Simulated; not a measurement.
## LiAl$_{16}$: nudged elastic band (part 1 of 3)

System: LiAl$_{16}$ (slab, 17 atoms in the cell).
Method: DFT PBE+D3(BJ), scalar-relativistic, plane waves, PAW, no spin polarisation.

The structure derives from an entry of the Crystallography Open Database. The input holds or restrains some coordinates. It belongs to a series of runs on one base structure; here: climbing-image band for a hop of Li. Figures and captions count atoms from 1; the log counts them from 0 in places.

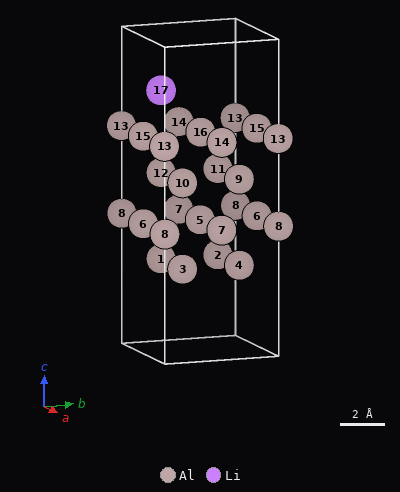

Fig. 1: The starting structure (spheres-only view of the cell of the calculation, with the vacuum cut short, seen slightly off an axis; atoms are numbered from 1 in the order of the input). An atom can appear more than once, as a periodic image.

The input:
```yaml
crystal:
  lattice:
    - [5.6324246406, 0.0, 0.0]
    - [0.0, 5.6324246406, 0.0]
    - [0.0, 0.0, 24.9740884869]
  atoms:
    - { symbol: Al, position: [0.25, 0.25, 0.3403527622] }
    - { symbol: Al, position: [0.25, 0.75, 0.3403527622] }
    - { symbol: Al, position: [0.75, 0.25, 0.3403527622] }
    - { symbol: Al, position: [0.75, 0.75, 0.3403527622] }
    - { symbol: Al, position: [0.5, 0.5, 0.4200899198] }
    - { symbol: Al, position: [0.5, 0.0, 0.4200899198] }
    - { symbol: Al, position: [0.0, 0.5, 0.4200899198] }
    - { symbol: Al, position: [0.0, 0.0, 0.4200899198] }
    - { symbol: Al, position: [0.7502690271, 0.7499953487, 0.5028341869] }
    - { symbol: Al, position: [0.750375615, 0.2499959796, 0.50323438] }
    - { symbol: Al, position: [0.2501789645, 0.7499943677, 0.5032396088] }
    - { symbol: Al, position: [0.2503170912, 0.2499947067, 0.503095017] }
    - { symbol: Al, position: [-0.0023638436, -0.0027509366, 0.5856405251] }
    - { symbol: Al, position: [-0.0023625366, 0.5027434637, 0.5856430515] }
    - { symbol: Al, position: [0.5032131999, -0.0028129537, 0.5855677801] }
    - { symbol: Al, position: [0.5032118034, 0.5027924938, 0.5855688011] }
    - { symbol: Li, position: [0.2509964024, 0.2499761588, 0.6584149096] }
basis:
  ecutwfc: 420
kpoints:
  mp_grid: { grid: [5, 5, 1] }
hamiltonian:
  xc: pbe
  dispersion: d3bj
scf:
  occupations: { method: gaussian, width: 0.1 }
output:
  forces: true
efield:
  axis: 3
  dipole_correction: true
  ramp_width: 0.04
neb:
  images: 5
  f_tol: 0.05
  max_iterations: 50
  order_check: false
  constraints: [{ sites: [0, 1, 2, 3, 4, 5, 6, 7] }]
  final_atoms:
    - { symbol: Al, position: [0.25, 0.25, 0.3403527622] }
    - { symbol: Al, position: [0.25, 0.75, 0.3403527622] }
    - { symbol: Al, position: [0.75, 0.25, 0.3403527622] }
    - { symbol: Al, position: [0.75, 0.75, 0.3403527622] }
    - { symbol: Al, position: [0.5, 0.5, 0.4200899198] }
    - { symbol: Al, position: [0.5, 0.0, 0.4200899198] }
    - { symbol: Al, position: [0.0, 0.5, 0.4200899198] }
    - { symbol: Al, position: [0.0, 0.0, 0.4200899198] }
    - { symbol: Al, position: [0.750011032, 0.7499991166, 0.5033627883] }
    - { symbol: Al, position: [0.7500216054, 0.2499994445, 0.5032016326] }
    - { symbol: Al, position: [0.2500226746, 0.7499994217, 0.5029978168] }
    - { symbol: Al, position: [0.2500352712, 0.2499997065, 0.5033628064] }
    - { symbol: Al, position: [0.0028441367, -0.0028118709, 0.5857096098] }
    - { symbol: Al, position: [0.0028441213, 0.5028101394, 0.5857098497] }
    - { symbol: Al, position: [0.4972250001, -0.0028090775, 0.5857192927] }
    - { symbol: Al, position: [0.4972251117, 0.502807246, 0.5857195273] }
    - { symbol: Li, position: [0.7501080193, 0.2499973116, 0.6584140294] }
```

Run as:
```bash
dft run input.yaml --threads 4 --pin off --max-ram 10240MiB --backend cpu --events-out ev --progress --plain --runs-dir out
```

Log:
```
Warning: neb: disabling space-group detection — the band's intermediate images generally break the endpoint symmetry, so no spatial operation reduces the k-mesh or symmetrises the density, except that a semilocal band can use its path's symmetry ahead of convergence; time reversal is kept, so that k and −k are solved as one point where they differ and the mesh holds both, and exact exchange and, on two spinor components, a DFT+U term hold to it where the run has them: on two components no moment then forms, and a state that bears one, which a typed moment (crystal.atoms[].spin; refused beside efield: under a hybrid functional) reaches, can lie lower, under hf by electronvolts; crystal.symmetry.detect: false (a key that needs symmetry detection or time reversal refuses this as the deck is read) with time_reversal: false beside it drops time reversal too
Engine: dft, x86_64-unknown-linux-gnu
Pseudopotentials: kind: paw
Pseudopotential: Al, paw, valence charge 3, recommended cutoff 420 eV (normal), Al.paw
Pseudopotential: Li, paw, valence charge 3, recommended cutoff 420 eV (normal), Li.paw
Functional definition: PBE
  parameter kappa = 0.804
  parameter beta = 0.06672455060314922
  exchange = pbe_x(kappa = kappa, mu = beta*pi^2/3)
  correlation = pbe_c(beta = beta)
parallel-image band execution: 4 concurrent image workers
NEB image 0
Crystal: 17 atoms, lattice volume = 792.283 Å³
Basis set: ecut = 420 eV, 15487 PW (Γ), exchange–correlation on 80×80×360 points (8 copies of the dense FFT grid, shifted against one another)
Bands: 43, of which v1, the nominal top of the filled ones, is band 26 counted from 1 (25 counted from 0)
Symmetry: 1 space group operations
k-points: 13 of 25 (time reversal used)
Non-local potential: Al, projectors of the file, l = 0: 2, l = 1: 2, l = 2: 1
Non-local potential: Li, projectors of the file, l = 0: 3, l = 1: 2, l = 2: 1
PAW form: soft (Blöchl's): semilocal exchange-correlation on the pseudo side does not see the compensation charge
PAW one-centre angular grid: Al, 110 points (default); XC on 64 Gauss nodes
PAW one-centre angular grid: Li, 110 points (default); XC on 64 Gauss nodes
Initial density: superposition of atomic densities (neutral atoms: chi_scale 0, normalization atom), corrected by the library's trained network
Initial wavefunctions: pseudopotential atomic-orbital guess
Functional: x = pbe(κ = 0.804, μ = 0.2195149727645171), c = pbe(β = 0.06672455060314922)
SCF iter   1: F=—  HF=-8805.495503 eV  |F-HF|=—  |Δ(HF+E_count)|=         —  Δρ=1.29e-3  dr2=7.53e-2  ethr=1.77e-3  p=0.266 e·Å  D=6.08e-2 V/Å  ΔV_dip=-1.52 eV  dr2_dipole=6.12e-3  V_vac-E_F(+/−)=2.67/4.19 eV  ⟨swp⟩=19.5  Hψ=4654  notcnv=0  defer=2
efield: sawtooth ramp at fractional position 0.9794 (set: `efield.ramp_position`, or a place that a band, a saddle search or an elastic batch's reference lends), width 0.0400; the density the first Hamiltonian is built on has a dipole p = 0.266 e·Å; the dipole correction subtracts the counter field D = 6.08e-2 V/Å, which shifts the + side's vacuum level by -1.52 eV against the − side's; the planar-averaged density in the ramp window peaks in size at 5.6e-6 e/Å³
preconditioner: auto → LDOS  [metal: Δε(μ)=0.052 eV  Ē_g=6.179 eV  σ=0.100 eV  W_gap=0.28  n_scr=76 (ndim 8)  ℏωp=9.2 eV  f_vac=0.536  D(μ)=7.48/eV (n_scr^D=30)  β→1.0]
SCF iter   2: F=—  HF=-8805.495241 eV  |F-HF|=—  |Δ(HF+E_count)|=   2.62e-4  Δρ=4.81e-4  dr2=3.79e-3  ethr=1.48e-4  p=0.329 e·Å  D=7.51e-2 V/Å  ΔV_dip=-1.88 eV  dr2_dipole=8.79e-5  V_vac-E_F(+/−)=2.45/4.32 eV  ⟨swp⟩=3.0  Hψ=1063  notcnv=0  defer=62
SCF iter   3: F=—  HF=-8805.495549 eV  |F-HF|=—  |Δ(HF+E_count)|=   3.08e-4  Δρ=1.88e-4  dr2=1.39e-3  ethr=7.43e-6  p=0.330 e·Å  D=7.55e-2 V/Å  ΔV_dip=-1.88 eV  dr2_dipole=1.28e-4  V_vac-E_F(+/−)=2.43/4.31 eV  ⟨swp⟩=2.0  Hψ=782  notcnv=0  defer=62
SCF iter   4: F=—  HF=-8805.495418 eV  |F-HF|=—  |Δ(HF+E_count)|=   1.31e-4  Δρ=5.59e-5  dr2=1.02e-4  ethr=2.72e-6  p=0.328 e·Å  D=7.48e-2 V/Å  ΔV_dip=-1.87 eV  dr2_dipole=6.41e-8  V_vac-E_F(+/−)=2.44/4.31 eV  ⟨swp⟩=2.8  Hψ=773  notcnv=0  defer=62
SCF iter   5: F=—  HF=-8805.495419 eV  |F-HF|=—  |Δ(HF+E_count)|=   1.56e-6  Δρ=1.35e-5  dr2=5.96e-6  ethr=2.00e-7  p=0.328 e·Å  D=7.49e-2 V/Å  ΔV_dip=-1.87 eV  dr2_dipole=1.11e-7  V_vac-E_F(+/−)=2.43/4.30 eV  ⟨swp⟩=2.8  Hψ=788  notcnv=0  defer=62
SCF iter   6: F=—  HF=-8805.496096 eV  |F-HF|=—  |Δ(HF+E_count)|=   6.77e-4  Δρ=3.46e-6  dr2=3.01e-7  ethr=1.17e-8  p=0.328 e·Å  D=7.49e-2 V/Å  ΔV_dip=-1.87 eV  dr2_dipole=4.29e-9  V_vac-E_F(+/−)=2.43/4.30 eV  ⟨swp⟩=2.4  Hψ=826  notcnv=0  defer=62
SCF iter   7: F=-8805.496096 eV  HF=-8805.496096 eV  |F-HF|=1.30e-8  |Δ(HF+E_count)|=   1.96e-7  Δρ=7.04e-7  dr2=1.53e-8  ethr=1.96e-10  p=0.328 e·Å  D=7.49e-2 V/Å  ΔV_dip=-1.87 eV  dr2_dipole=4.57e-9  V_vac-E_F(+/−)=2.43/4.30 eV  ⟨swp⟩=5.2  Hψ=1895  notcnv=0
SCF 1 converged in 7 iterations: F = -8805.496096 eV  dr2 = 1.53e-8
  greatest PAW one-centre occupation: 1.000 electrons in one spin orbital (limit 2), on the Li atom at site 16 (counted from 0), in its partial waves of l = 0
NSCF: frozen V_eff on 13 k-points
NEB image 6
SCF iter   1: F=—  HF=-8805.493904 eV  |F-HF|=—  |Δ(HF+E_count)|=         —  Δρ=1.28e-3  dr2=7.45e-2  ethr=1.77e-3  p=0.266 e·Å  D=6.06e-2 V/Å  ΔV_dip=-1.51 eV  dr2_dipole=7.58e-3  V_vac-E_F(+/−)=2.67/4.19 eV  ⟨swp⟩=19.1  Hψ=4548  notcnv=0  defer=2
efield: sawtooth ramp at fractional position 0.9794 (set: `efield.ramp_position`, or a place that a band, a saddle search or an elastic batch's reference lends), width 0.0400; the density the first Hamiltonian is built on has a dipole p = 0.266 e·Å; the dipole correction subtracts the counter field D = 6.06e-2 V/Å, which shifts the + side's vacuum level by -1.51 eV against the − side's; the planar-averaged density in the ramp window peaks in size at 5.6e-6 e/Å³
preconditioner: auto → LDOS  [metal: Δε(μ)=0.050 eV  Ē_g=6.178 eV  σ=0.100 eV  W_gap=0.28  n_scr=76 (ndim 8)  ℏωp=9.2 eV  f_vac=0.536  D(μ)=7.56/eV (n_scr^D=30)  β→1.0]
SCF iter   2: F=—  HF=-8805.495337 eV  |F-HF|=—  |Δ(HF+E_count)|=   1.43e-3  Δρ=4.72e-4  dr2=3.73e-3  ethr=1.46e-4  p=0.328 e·Å  D=7.50e-2 V/Å  ΔV_dip=-1.87 eV  dr2_dipole=8.29e-7  V_vac-E_F(+/−)=2.46/4.33 eV  ⟨swp⟩=2.9  Hψ=1029  notcnv=0  defer=60
SCF iter   3: F=—  HF=-8805.495620 eV  |F-HF|=—  |Δ(HF+E_count)|=   2.83e-4  Δρ=1.87e-4  dr2=1.27e-3  ethr=7.31e-6  p=0.329 e·Å  D=7.52e-2 V/Å  ΔV_dip=-1.88 eV  dr2_dipole=9.62e-5  V_vac-E_F(+/−)=2.44/4.31 eV  ⟨swp⟩=2.1  Hψ=803  notcnv=0  defer=60
SCF iter   4: F=—  HF=-8805.495502 eV  |F-HF|=—  |Δ(HF+E_count)|=   1.18e-4  Δρ=5.68e-5  dr2=1.04e-4  ethr=2.49e-6  p=0.326 e·Å  D=7.46e-2 V/Å  ΔV_dip=-1.86 eV  dr2_dipole=8.20e-7  V_vac-E_F(+/−)=2.44/4.31 eV  ⟨swp⟩=2.7  Hψ=762  notcnv=0  defer=60
SCF iter   5: F=—  HF=-8805.495503 eV  |F-HF|=—  |Δ(HF+E_count)|=   1.27e-6  Δρ=1.50e-5  dr2=8.71e-6  ethr=2.05e-7  p=0.327 e·Å  D=7.46e-2 V/Å  ΔV_dip=-1.86 eV  dr2_dipole=4.47e-7  V_vac-E_F(+/−)=2.44/4.30 eV  ⟨swp⟩=2.6  Hψ=770  notcnv=0  defer=60
SCF iter   6: F=—  HF=-8805.496182 eV  |F-HF|=—  |Δ(HF+E_count)|=   6.79e-4  Δρ=3.77e-6  dr2=4.17e-7  ethr=1.71e-8  p=0.327 e·Å  D=7.47e-2 V/Å  ΔV_dip=-1.86 eV  dr2_dipole=5.26e-9  V_vac-E_F(+/−)=2.44/4.30 eV  ⟨swp⟩=2.4  Hψ=808  notcnv=0  defer=60
SCF iter   7: F=-8805.496183 eV  HF=-8805.496183 eV  |F-HF|=2.26e-9  |Δ(HF+E_count)|=   2.51e-7  Δρ=7.49e-7  dr2=2.49e-8  ethr=1.96e-10  p=0.327 e·Å  D=7.46e-2 V/Å  ΔV_dip=-1.86 eV  dr2_dipole=1.07e-8  V_vac-E_F(+/−)=2.44/4.30 eV  ⟨swp⟩=5.3  Hψ=1927  notcnv=0
SCF 2 converged in 7 iterations: F = -8805.496183 eV  dr2 = 2.49e-8
[... from here on the iterations of each SCF are left out, up to the last one ...]
NSCF: frozen V_eff on 13 k-points
NEB end point (image 0): max|allowed force component| = 1.182e-2 eV/Å (the criterion of neb.relax_end_points is 1.000e-2)
NEB end point (image 6): max|allowed force component| = 6.712e-3 eV/Å (the criterion of neb.relax_end_points is 1.000e-2)
NEB image 1
efield: sawtooth ramp at fractional position 0.9794 (set: `efield.ramp_position`, or a place that a band, a saddle search or an elastic batch's reference lends), width 0.0400; the density the first Hamiltonian is built on has a dipole p = 0.269 e·Å; the dipole correction subtracts the counter field D = 6.14e-2 V/Å, which shifts the + side's vacuum level by -1.53 eV against the − side's; the planar-averaged density in the ramp window peaks in size at 5.6e-6 e/Å³
preconditioner: auto → LDOS  [metal: Δε(μ)=0.044 eV  Ē_g=6.173 eV  σ=0.100 eV  W_gap=0.24  n_scr=76 (ndim 8)  ℏωp=9.2 eV  f_vac=0.536  D(μ)=7.49/eV (n_scr^D=30)  β→1.0]
SCF 3 converged in 7 iterations: F = -8805.339290 eV  dr2 = 1.69e-8
NEB image 2
efield: sawtooth ramp at fractional position 0.9794 (set: `efield.ramp_position`, or a place that a band, a saddle search or an elastic batch's reference lends), width 0.0400; the density the first Hamiltonian is built on has a dipole p = 0.268 e·Å; the dipole correction subtracts the counter field D = 6.13e-2 V/Å, which shifts the + side's vacuum level by -1.53 eV against the − side's; the planar-averaged density in the ramp window peaks in size at 5.5e-6 e/Å³
preconditioner: auto → LDOS  [metal: Δε(μ)=0.026 eV  Ē_g=6.163 eV  σ=0.100 eV  W_gap=0.14  n_scr=76 (ndim 8)  ℏωp=9.2 eV  f_vac=0.535  D(μ)=7.59/eV (n_scr^D=30)  β→1.0]
SCF 4 converged in 7 iterations: F = -8805.014099 eV  dr2 = 1.70e-8
NEB image 3
efield: sawtooth ramp at fractional position 0.9794 (set: `efield.ramp_position`, or a place that a band, a saddle search or an elastic batch's reference lends), width 0.0400; the density the first Hamiltonian is built on has a dipole p = 0.269 e·Å; the dipole correction subtracts the counter field D = 6.13e-2 V/Å, which shifts the + side's vacuum level by -1.53 eV against the − side's; the planar-averaged density in the ramp window peaks in size at 5.5e-6 e/Å³
preconditioner: auto → LDOS  [metal: Δε(μ)=0.039 eV  Ē_g=6.161 eV  σ=0.100 eV  W_gap=0.21  n_scr=76 (ndim 8)  ℏωp=9.2 eV  f_vac=0.535  D(μ)=7.77/eV (n_scr^D=30)  β→1.0]
SCF 5 converged in 7 iterations: F = -8804.845131 eV  dr2 = 1.63e-8
NEB image 4
efield: sawtooth ramp at fractional position 0.9794 (set: `efield.ramp_position`, or a place that a band, a saddle search or an elastic batch's reference lends), width 0.0400; the density the first Hamiltonian is built on has a dipole p = 0.268 e·Å; the dipole correction subtracts the counter field D = 6.12e-2 V/Å, which shifts the + side's vacuum level by -1.53 eV against the − side's; the planar-averaged density in the ramp window peaks in size at 5.5e-6 e/Å³
preconditioner: auto → LDOS  [metal: Δε(μ)=0.025 eV  Ē_g=6.163 eV  σ=0.100 eV  W_gap=0.14  n_scr=76 (ndim 8)  ℏωp=9.2 eV  f_vac=0.535  D(μ)=7.62/eV (n_scr^D=30)  β→1.0]
SCF 6 converged in 7 iterations: F = -8805.014529 eV  dr2 = 1.76e-8
NEB image 5
efield: sawtooth ramp at fractional position 0.9794 (set: `efield.ramp_position`, or a place that a band, a saddle search or an elastic batch's reference lends), width 0.0400; the density the first Hamiltonian is built on has a dipole p = 0.268 e·Å; the dipole correction subtracts the counter field D = 6.12e-2 V/Å, which shifts the + side's vacuum level by -1.53 eV against the − side's; the planar-averaged density in the ramp window peaks in size at 5.6e-6 e/Å³
preconditioner: auto → LDOS  [metal: Δε(μ)=0.043 eV  Ē_g=6.173 eV  σ=0.100 eV  W_gap=0.24  n_scr=76 (ndim 8)  ℏωp=9.2 eV  f_vac=0.536  D(μ)=7.54/eV (n_scr^D=30)  β→1.0]
SCF 7 converged in 7 iterations: F = -8805.339990 eV  dr2 = 1.28e-8
NEB iter   1: max|band force component| = 1.639e0 eV/Å  barrier→ = 0.6510 eV  barrier← = 0.6511 eV  Δτ_max = 0.1288 Å  (49 SCF iters)
```

Time and hardware: the PBE+D3(BJ) path search behind this (17 atoms in its input) took 2.8 min of wall time on 4 threads of Intel Xeon 6975P-C (Granite Rapids), with a peak memory of 3.1 GiB. The host was shared, so the time is rough. The program was a development build.
